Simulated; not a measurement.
Geometry relaxation, with input and output: Ga$_{12}$HCN$_{12}$F$_{3}$ (part 1 of 6)

The run: geometry relaxation of Ga$_{12}$HCN$_{12}$F$_{3}$ (slab, 29 atoms in the cell). Method and program: DFT PBE+D3(BJ), scalar-relativistic, plane waves, PAW, no spin polarisation.

The structure derives from an entry of the Crystallography Open Database. The input holds or restrains some coordinates. Forces given for the steps count only the free coordinates. It belongs to a series of runs on one base structure; here: 1 CHF3 a cell, tilted, over a bridge N-N site.

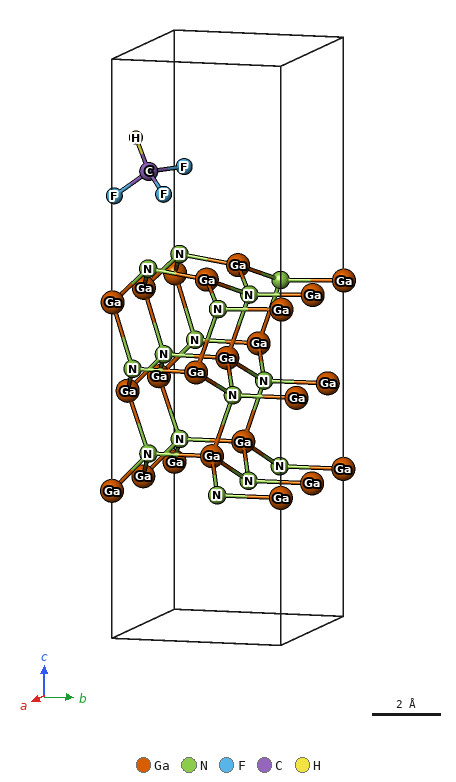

Fig. 1: The structure as given in the input (ball-and-stick view of the cell of the calculation, with the vacuum cut short, seen slightly off an axis). An atom can appear more than once, as a periodic image.

Input file:
```yaml
crystal:
  lattice:
    - [6.3931260417, 0.0, 0.0]
    - [0.0, 5.2085710379, 0.0]
    - [0.0, 0.0, 26.287377822]
  atoms:
    - { symbol: Ga, position: [0.5, 0.000811033, 0.3043285661] }
    - { symbol: Ga, position: [0.0, 0.000811033, 0.3043285661] }
    - { symbol: "N", position: [0.5, 0.624188967, 0.3043285661] }
    - { symbol: "N", position: [0.0, 0.624188967, 0.3043285661] }
    - { symbol: Ga, position: [0.75, 0.500811033, 0.3394316588] }
    - { symbol: Ga, position: [0.25, 0.500811033, 0.3394316588] }
    - { symbol: "N", position: [0.75, 0.124188967, 0.3394316588] }
    - { symbol: "N", position: [0.25, 0.124188967, 0.3394316588] }
    - { symbol: Ga, position: [0.75, 0.000811033, 0.4096378442] }
    - { symbol: Ga, position: [0.25, 0.000811033, 0.4096378442] }
    - { symbol: "N", position: [0.75, 0.624188967, 0.4096378442] }
    - { symbol: "N", position: [0.25, 0.624188967, 0.4096378442] }
    - { symbol: Ga, position: [0.0, 0.4985576252, 0.4426967919] }
    - { symbol: Ga, position: [0.5, 0.4985576252, 0.4426967919] }
    - { symbol: "N", position: [0.0, 0.1230416522, 0.4437695308] }
    - { symbol: "N", position: [0.5, 0.1230416522, 0.4437695308] }
    - { symbol: Ga, position: [0.0, 0.0043178342, 0.5181401696] }
    - { symbol: Ga, position: [0.5, 0.0043178342, 0.5181401696] }
    - { symbol: "N", position: [0.0, 0.6288801609, 0.5156838594] }
    - { symbol: "N", position: [0.5, 0.6288801609, 0.5156838594] }
    - { symbol: Ga, position: [0.25, 0.4696438517, 0.5395341386] }
    - { symbol: Ga, position: [0.75, 0.4696438517, 0.5395341386] }
    - { symbol: "N", position: [0.25, 0.1227596317, 0.5492238976] }
    - { symbol: "N", position: [0.75, 0.1227596317, 0.5492238976] }
    - { symbol: F, position: [0.4709232759, 1.2326420851, 0.6567089431] }
    - { symbol: C, position: [0.6530211276, 1.0898829028, 0.6559633381] }
    - { symbol: F, position: [0.8139457005, 1.2374636157, 0.6366004331] }
    - { symbol: F, position: [0.625, 0.8758198963, 0.6256864499] }
    - { symbol: H, position: [0.6925001755, 1.0286065143, 0.6952255272] }
basis:
  ecutwfc: 420
kpoints:
  mp_grid: { grid: [3, 3, 1] }
hamiltonian:
  xc: pbe
  dispersion: d3bj
scf:
  occupations: { method: gaussian, width: 0.05 }
output:
  forces: true
  eigenvalues: true
  write_density: true
  write_potential: true
  elf: true
  volumetric_format: npy
relax:
  adjacent_minimum: "off"
  f_tol: 0.04
  max_steps: 100
  constraints: [{ sites: [0, 1, 2, 3, 4, 5, 6, 7, 8, 9, 10, 11] }]
efield:
  axis: 3
  dipole_correction: true
  ramp_width: 0.04
```

Run on 4 threads of Intel Xeon (Sapphire Rapids), 64 GiB of memory available, shared host.

Launched with:
```bash
dft run input.yaml --threads 4 --pin off --max-ram 10240MiB --backend cpu --events-out ev --progress --plain --runs-dir out
```

The program's output:
```
Engine: dft, x86_64-unknown-linux-gnu
Pseudopotentials: kind: paw
Pseudopotential: Ga, paw, valence charge 13, recommended cutoff 420 eV (normal), Ga.paw
Pseudopotential: N, paw, valence charge 5, recommended cutoff 420 eV (normal), N.paw
Pseudopotential: F, paw, valence charge 7, recommended cutoff 420 eV (normal), F.paw
Pseudopotential: C, paw, valence charge 4, recommended cutoff 420 eV (normal), C.paw
Pseudopotential: H, paw, valence charge 1, recommended cutoff 420 eV (normal), H.paw
Functional definition: PBE
  parameter kappa = 0.804
  parameter beta = 0.06672455060314922
  exchange = pbe_x(kappa = kappa, mu = beta*pi^2/3)
  correlation = pbe_c(beta = beta)
Crystal: 29 atoms, lattice volume = 875.345 Å³
Basis set: ecut = 420 eV, 17155 PW (Γ), exchange–correlation on 90×72×360 points (8 copies of the dense FFT grid, shifted against one another)
Bands: 150, of which v1, the nominal top of the filled ones, is band 121 counted from 1 (120 counted from 0)
Symmetry: 1 space group operations
Space group: P1 (ITA 1), of the structure as read, at distance tolerance 9.6e-5 Å
k-points: 5 of 9 (time reversal used)
Non-local potential: Ga, projectors of the file, l = 0: 2, l = 1: 2, l = 2: 3, l = 3: 1
Non-local potential: N, projectors of the file, l = 0: 2, l = 1: 2, l = 2: 1
Non-local potential: F, projectors of the file, l = 0: 2, l = 1: 2, l = 2: 1
Non-local potential: C, projectors of the file, l = 0: 2, l = 1: 2, l = 2: 1
Non-local potential: H, projectors of the file, l = 0: 2, l = 1: 1
PAW form: soft (Blöchl's): semilocal exchange-correlation on the pseudo side does not see the compensation charge
PAW one-centre angular grid: Ga, 590 points (default); XC on 64 Gauss nodes
PAW one-centre angular grid: N, 110 points (default); XC on 64 Gauss nodes
PAW one-centre angular grid: F, 110 points (default); XC on 64 Gauss nodes
PAW one-centre angular grid: C, 110 points (default); XC on 64 Gauss nodes
PAW one-centre angular grid: H, 110 points (default); XC on 64 Gauss nodes
Initial density: superposition of atomic densities (neutral atoms: chi_scale 0, normalization atom), corrected by the library's trained network
Initial wavefunctions: pseudopotential atomic-orbital guess
Functional: x = pbe(κ = 0.804, μ = 0.2195149727645171), c = pbe(β = 0.06672455060314922)
SCF iter   1: F=—  HF=-52702.299540 eV  |F-HF|=—  |Δ(HF+E_count)|=         —  Δρ=2.42e-3  dr2=1.29e-1  ethr=1.77e-3  p=0.012 e·Å  D=2.55e-3 V/Å  ΔV_dip=-0.07 eV  dr2_dipole=2.17e-2  V_vac-E_F(+/−)=4.46/4.52 eV  ⟨swp⟩=6.2  Hψ=3023  notcnv=0  defer=85
efield: sawtooth ramp at fractional position 0.9798 (placed from the atoms, in the widest stretch of the axis that holds none; the zero of the levels goes with the place), width 0.0400; the density the first Hamiltonian is built on has a dipole p = 0.012 e·Å; the dipole correction subtracts the counter field D = 2.55e-3 V/Å, which shifts the + side's vacuum level by -0.07 eV against the − side's; the planar-averaged density in the ramp window peaks in size at 2.2e-5 e/Å³
preconditioner: auto → Resta (q_TF=auto, 2.202 Å⁻¹)  ε∞=2.5  [insulator: Δε(μ)=0.708 eV  Ē_g=15.807 eV  σ=0.050 eV  W_gap=1.00  n_scr=152 (ndim 8)  ℏωp=19.5 eV  f_vac=0.595  D(μ)=0.00/eV (n_scr^D=0)  ε∞_Penn≈2.5  vacuum switching on, ρ_ref=1.8e-2 e/Å³]
SCF iter   2: F=—  HF=-52702.266144 eV  |F-HF|=—  |Δ(HF+E_count)|=   3.34e-2  Δρ=1.31e-3  dr2=3.07e-2  ethr=5.34e-5  p=0.169 e·Å  D=3.50e-2 V/Å  ΔV_dip=-0.92 eV  dr2_dipole=9.62e-4  V_vac-E_F(+/−)=3.79/4.71 eV  ⟨swp⟩=2.0  Hψ=1192  notcnv=0  defer=123
SCF iter   3: F=—  HF=-52702.258994 eV  |F-HF|=—  |Δ(HF+E_count)|=   7.15e-3  Δρ=7.03e-4  dr2=7.64e-3  ethr=1.27e-5  p=0.223 e·Å  D=4.61e-2 V/Å  ΔV_dip=-1.21 eV  dr2_dipole=6.38e-4  V_vac-E_F(+/−)=3.47/4.68 eV  ⟨swp⟩=2.0  Hψ=987  notcnv=0  defer=123
SCF iter   4: F=—  HF=-52702.258344 eV  |F-HF|=—  |Δ(HF+E_count)|=   6.50e-4  Δρ=4.43e-4  dr2=2.00e-3  ethr=3.16e-6  p=0.273 e·Å  D=5.64e-2 V/Å  ΔV_dip=-1.48 eV  dr2_dipole=8.91e-5  V_vac-E_F(+/−)=3.22/4.70 eV  ⟨swp⟩=2.2  Hψ=1421  notcnv=0  defer=122
SCF iter   5: F=—  HF=-52702.258074 eV  |F-HF|=—  |Δ(HF+E_count)|=   2.70e-4  Δρ=1.55e-4  dr2=2.25e-4  ethr=8.28e-7  p=0.282 e·Å  D=5.83e-2 V/Å  ΔV_dip=-1.53 eV  dr2_dipole=4.12e-6  V_vac-E_F(+/−)=3.18/4.71 eV  ⟨swp⟩=2.0  Hψ=1192  notcnv=0  defer=122
SCF iter   6: F=-52702.258098 eV  HF=-52702.258112 eV  |F-HF|=1.45e-5  |Δ(HF+E_count)|=   3.85e-5  Δρ=6.13e-5  dr2=3.42e-5  ethr=1.65e-8  p=0.282 e·Å  D=5.84e-2 V/Å  ΔV_dip=-1.53 eV  dr2_dipole=7.46e-9  V_vac-E_F(+/−)=3.18/4.71 eV  ⟨swp⟩=25.6  Hψ=8822  notcnv=0
SCF 1 converged in 6 iterations: F = -52702.258098 eV  dr2 = 3.42e-5
  greatest PAW one-centre occupation: 0.996 electrons in one spin orbital (limit 2), on the Ga atom at site 21 (counted from 0), in its partial waves of l = 2
relax step   1: F+E_penalty+E_count = -52702.25809793 eV  Δ(F+E_penalty+E_count) = +0.000e0 eV  max|allowed force component| = 1.667e0 eV/Å  Δτ_max = 0.0000 Å  (6 SCF iters, dr2 threshold 4.00e-5 eV, accepted)
Initial density: handed on by an earlier stage of this run
Initial wavefunctions: those handed on with the density
iter 1 solved again at ethr=1.36e-4 eV; its pass at ethr=3.10e-3 eV (dr2=3.29e-1 eV) is discarded
SCF iter   1: F=—  HF=-52702.645429 eV  |F-HF|=—  |Δ(HF+E_count)|=         —  Δρ=1.32e-2  dr2=3.32e-1  ethr=1.36e-4  p=0.282 e·Å  D=5.84e-2 V/Å  ΔV_dip=-1.53 eV  dr2_dipole=5.89e-4  V_vac-E_F(+/−)=3.18/4.72 eV  ⟨swp⟩=1.4  Hψ=2814  notcnv=0  defer=119
efield: sawtooth ramp at fractional position 0.9798 (handed on by an earlier solve), width 0.0400; the density the first Hamiltonian is built on has a dipole p = 0.282 e·Å; the dipole correction subtracts the counter field D = 5.84e-2 V/Å, which shifts the + side's vacuum level by -1.53 eV against the − side's; the planar-averaged density in the ramp window peaks in size at 5.7e-6 e/Å³
preconditioner: auto → Resta (q_TF=auto, 2.202 Å⁻¹)  ε∞=2.5  [insulator: Δε(μ)=0.715 eV  Ē_g=15.703 eV  σ=0.050 eV  W_gap=1.00  n_scr=152 (ndim 8)  ℏωp=19.5 eV  f_vac=0.595  D(μ)=0.00/eV (n_scr^D=0)  ε∞_Penn≈2.5  vacuum switching on, ρ_ref=1.8e-2 e/Å³]
SCF iter   2: F=—  HF=-52702.624398 eV  |F-HF|=—  |Δ(HF+E_count)|=   2.10e-2  Δρ=6.31e-3  dr2=6.62e-2  ethr=1.36e-4  p=0.260 e·Å  D=5.38e-2 V/Å  ΔV_dip=-1.41 eV  dr2_dipole=9.28e-6  V_vac-E_F(+/−)=3.29/4.71 eV  ⟨swp⟩=2.0  Hψ=1254  notcnv=0  defer=119
SCF iter   3: F=—  HF=-52702.635075 eV  |F-HF|=—  |Δ(HF+E_count)|=   1.07e-2  Δρ=1.75e-3  dr2=1.84e-2  ethr=2.74e-5  p=0.257 e·Å  D=5.32e-2 V/Å  ΔV_dip=-1.40 eV  dr2_dipole=4.79e-4  V_vac-E_F(+/−)=3.32/4.72 eV  ⟨swp⟩=2.0  Hψ=1486  notcnv=0  defer=123
SCF iter   4: F=—  HF=-52702.632390 eV  |F-HF|=—  |Δ(HF+E_count)|=   2.69e-3  Δρ=4.53e-4  dr2=1.43e-3  ethr=7.60e-6  p=0.247 e·Å  D=5.12e-2 V/Å  ΔV_dip=-1.34 eV  dr2_dipole=1.34e-4  V_vac-E_F(+/−)=3.36/4.70 eV  ⟨swp⟩=2.0  Hψ=1232  notcnv=0  defer=123
SCF iter   5: F=—  HF=-52702.632367 eV  |F-HF|=—  |Δ(HF+E_count)|=   2.28e-5  Δρ=1.84e-4  dr2=2.63e-4  ethr=5.89e-7  p=0.255 e·Å  D=5.28e-2 V/Å  ΔV_dip=-1.39 eV  dr2_dipole=1.58e-5  V_vac-E_F(+/−)=3.32/4.71 eV  ⟨swp⟩=2.2  Hψ=1197  notcnv=0  defer=123
SCF iter   6: F=-52702.632346 eV  HF=-52702.632369 eV  |F-HF|=2.23e-5  |Δ(HF+E_count)|=   1.81e-6  Δρ=6.67e-5  dr2=4.14e-5  ethr=4.13e-8  p=0.255 e·Å  D=5.27e-2 V/Å  ΔV_dip=-1.39 eV  dr2_dipole=1.02e-8  V_vac-E_F(+/−)=3.32/4.71 eV  ⟨swp⟩=22.4  Hψ=8000  notcnv=0
SCF 2 converged in 6 iterations: F = -52702.632346 eV  dr2 = 4.14e-5
[... from here on the iterations of each SCF are left out, up to the last one ...]
relax step   2: F+E_penalty+E_count = -52702.63234631 eV  Δ(F+E_penalty+E_count) = -3.742e-1 eV  max|allowed force component| = 6.196e-1 eV/Å  Δτ_max = 0.1945 Å  (6 SCF iters, dr2 threshold 1.00e-4 eV, accepted)
[... from here on the SCF iterations and repeated set-up lines of each step are left out, up to the last step ...]
SCF 3 converged in 6 iterations: F = -52702.770659 eV  dr2 = 1.73e-5
relax step   3: F+E_penalty+E_count = -52702.77065885 eV  Δ(F+E_penalty+E_count) = -1.383e-1 eV  max|allowed force component| = 1.707e-1 eV/Å  Δτ_max = 0.1949 Å  (6 SCF iters, dr2 threshold 2.40e-5 eV, accepted)
SCF 4 converged in 8 iterations: F = -52702.840719 eV  dr2 = 6.55e-7
relax step   4: F+E_penalty+E_count = -52702.84071894 eV  Δ(F+E_penalty+E_count) = -7.006e-2 eV  max|allowed force component| = 9.849e-2 eV/Å  Δτ_max = 0.1909 Å  (8 SCF iters, dr2 threshold 2.21e-6 eV, accepted)
SCF 5 converged in 9 iterations: F = -52702.876931 eV  dr2 = 4.83e-8
relax step   5: F+E_penalty+E_count = -52702.87693128 eV  Δ(F+E_penalty+E_count) = -3.621e-2 eV  max|allowed force component| = 1.224e-1 eV/Å  Δτ_max = 0.2000 Å  (9 SCF iters, accepted)
SCF 6 converged in 7 iterations: F = -52702.884272 eV  dr2 = 3.44e-6
relax step   6: F+E_penalty+E_count = -52702.88427207 eV  Δ(F+E_penalty+E_count) = -7.341e-3 eV  max|allowed force component| = 5.691e-1 eV/Å  Δτ_max = 0.2000 Å  (7 SCF iters, dr2 threshold 4.99e-6 eV, accepted)
SCF 7 converged in 6 iterations: F = -52702.900216 eV  dr2 = 2.64e-6
relax step   7: F+E_penalty+E_count = -52702.90021586 eV  Δ(F+E_penalty+E_count) = -1.594e-2 eV  max|allowed force component| = 1.938e-1 eV/Å  Δτ_max = 0.1537 Å  (6 SCF iters, dr2 threshold 1.00e-4 eV, accepted)
SCF 8 converged in 6 iterations: F = -52702.899924 eV  dr2 = 3.19e-6
relax step   8: F+E_penalty+E_count = -52702.89992394 eV  Δ(F+E_penalty+E_count) = +2.919e-4 eV  max|allowed force component| = 1.805e-1 eV/Å  Δτ_max = 0.1107 Å  (6 SCF iters, dr2 threshold 4.36e-6 eV, rejected (line search))
SCF 9 converged in 8 iterations: F = -52702.903123 eV  dr2 = 1.21e-8
relax step   9: F+E_penalty+E_count = -52702.90312296 eV  Δ(F+E_penalty+E_count) = -2.907e-3 eV  max|allowed force component| = 3.376e-2 eV/Å  Δτ_max = 0.0539 Å  (8 SCF iters, accepted)
SCF 10 converged in 10 iterations: F = -52702.904947 eV  dr2 = 3.33e-10
relax step  10: F+E_penalty+E_count = -52702.90494654 eV  Δ(F+E_penalty+E_count) = -1.824e-3 eV  max|allowed force component| = 3.805e-2 eV/Å  Δτ_max = 0.0950 Å  (10 SCF iters, accepted)
SCF 11 converged in 8 iterations: F = -52702.907686 eV  dr2 = 2.16e-8
relax step  11: F+E_penalty+E_count = -52702.90768634 eV  Δ(F+E_penalty+E_count) = -2.740e-3 eV  max|allowed force component| = 8.451e-2 eV/Å  Δτ_max = 0.1464 Å  (8 SCF iters, accepted)
SCF 12 converged in 8 iterations: F = -52702.911735 eV  dr2 = 7.11e-8
relax step  12: F+E_penalty+E_count = -52702.91173510 eV  Δ(F+E_penalty+E_count) = -4.049e-3 eV  max|allowed force component| = 1.747e-1 eV/Å  Δτ_max = 0.1944 Å  (8 SCF iters, dr2 threshold 7.14e-6 eV, accepted)
SCF 13 converged in 5 iterations: F = -52702.916492 eV  dr2 = 2.38e-5
relax step  13: F+E_penalty+E_count = -52702.91649175 eV  Δ(F+E_penalty+E_count) = -4.757e-3 eV  max|allowed force component| = 2.178e-1 eV/Å  Δτ_max = 0.1945 Å  (5 SCF iters, dr2 threshold 3.05e-5 eV, accepted)
SCF 14 converged in 5 iterations: F = -52702.922422 eV  dr2 = 4.50e-5
relax step  14: F+E_penalty+E_count = -52702.92242242 eV  Δ(F+E_penalty+E_count) = -5.931e-3 eV  max|allowed force component| = 2.161e-1 eV/Å  Δτ_max = 0.1937 Å  (5 SCF iters, dr2 threshold 4.74e-5 eV, accepted)
SCF 15 converged in 6 iterations: F = -52702.929732 eV  dr2 = 7.58e-6
relax step  15: F+E_penalty+E_count = -52702.92973210 eV  Δ(F+E_penalty+E_count) = -7.310e-3 eV  max|allowed force component| = 2.408e-1 eV/Å  Δτ_max = 0.1943 Å  (6 SCF iters, dr2 threshold 4.60e-5 eV, accepted)
SCF 16 converged in 6 iterations: F = -52702.936860 eV  dr2 = 8.80e-6
relax step  16: F+E_penalty+E_count = -52702.93686043 eV  Δ(F+E_penalty+E_count) = -7.128e-3 eV  max|allowed force component| = 2.452e-1 eV/Å  Δτ_max = 0.1943 Å  (6 SCF iters, dr2 threshold 5.71e-5 eV, accepted)
SCF 17 converged in 6 iterations: F = -52702.942108 eV  dr2 = 1.25e-5
relax step  17: F+E_penalty+E_count = -52702.94210750 eV  Δ(F+E_penalty+E_count) = -5.247e-3 eV  max|allowed force component| = 2.510e-1 eV/Å  Δτ_max = 0.1937 Å  (6 SCF iters, dr2 threshold 6.01e-5 eV, accepted)
SCF 18 converged in 6 iterations: F = -52702.945565 eV  dr2 = 5.64e-6
relax step  18: F+E_penalty+E_count = -52702.94556473 eV  Δ(F+E_penalty+E_count) = -3.457e-3 eV  max|allowed force component| = 2.285e-1 eV/Å  Δτ_max = 0.1307 Å  (6 SCF iters, dr2 threshold 6.30e-5 eV, accepted)
SCF 19 converged in 5 iterations: F = -52702.948819 eV  dr2 = 2.18e-5
relax step  19: F+E_penalty+E_count = -52702.94881884 eV  Δ(F+E_penalty+E_count) = -3.254e-3 eV  max|allowed force component| = 1.805e-1 eV/Å  Δτ_max = 0.0990 Å  (5 SCF iters, dr2 threshold 4.33e-5 eV, accepted)
SCF 20 converged in 6 iterations: F = -52702.952132 eV  dr2 = 2.94e-6
relax step  20: F+E_penalty+E_count = -52702.95213162 eV  Δ(F+E_penalty+E_count) = -3.313e-3 eV  max|allowed force component| = 1.372e-1 eV/Å  Δτ_max = 0.1129 Å  (6 SCF iters, dr2 threshold 2.03e-5 eV, accepted)
SCF 21 converged in 6 iterations: F = -52702.955296 eV  dr2 = 8.63e-6
relax step  21: F+E_penalty+E_count = -52702.95529631 eV  Δ(F+E_penalty+E_count) = -3.165e-3 eV  max|allowed force component| = 2.313e-1 eV/Å  Δτ_max = 0.1945 Å  (6 SCF iters, dr2 threshold 1.09e-5 eV, accepted)
SCF 22 converged in 6 iterations: F = -52702.958578 eV  dr2 = 2.98e-6
relax step  22: F+E_penalty+E_count = -52702.95857803 eV  Δ(F+E_penalty+E_count) = -3.282e-3 eV  max|allowed force component| = 1.612e-1 eV/Å  Δτ_max = 0.0972 Å  (6 SCF iters, dr2 threshold 3.09e-5 eV, accepted)
SCF 23 converged in 6 iterations: F = -52702.962555 eV  dr2 = 7.38e-6
relax step  23: F+E_penalty+E_count = -52702.96255503 eV  Δ(F+E_penalty+E_count) = -3.977e-3 eV  max|allowed force component| = 1.300e-1 eV/Å  Δτ_max = 0.1367 Å  (6 SCF iters, dr2 threshold 1.26e-5 eV, accepted)
SCF 24 converged in 7 iterations: F = -52702.967001 eV  dr2 = 1.80e-6
relax step  24: F+E_penalty+E_count = -52702.96700053 eV  Δ(F+E_penalty+E_count) = -4.446e-3 eV  max|allowed force component| = 1.707e-1 eV/Å  Δτ_max = 0.1943 Å  (7 SCF iters, dr2 threshold 8.21e-6 eV, accepted)
SCF 25 converged in 6 iterations: F = -52702.969480 eV  dr2 = 2.68e-6
relax step  25: F+E_penalty+E_count = -52702.96948018 eV  Δ(F+E_penalty+E_count) = -2.480e-3 eV  max|allowed force component| = 2.814e-1 eV/Å  Δτ_max = 0.1947 Å  (6 SCF iters, dr2 threshold 1.90e-5 eV, accepted)
SCF 26 converged in 5 iterations: F = -52702.973387 eV  dr2 = 8.21e-6
relax step  26: F+E_penalty+E_count = -52702.97338717 eV  Δ(F+E_penalty+E_count) = -3.907e-3 eV  max|allowed force component| = 1.573e-1 eV/Å  Δτ_max = 0.0500 Å  (5 SCF iters, dr2 threshold 7.92e-5 eV, accepted)
SCF 27 converged in 7 iterations: F = -52702.978259 eV  dr2 = 6.91e-7
```

Cost: the PBE+D3(BJ) relaxation behind this (29 atoms in its input) took 17 min of wall time on 4 threads of Intel Xeon Platinum 8488C (Sapphire Rapids). The machine was shared, so the time is rough. The program was a development build.
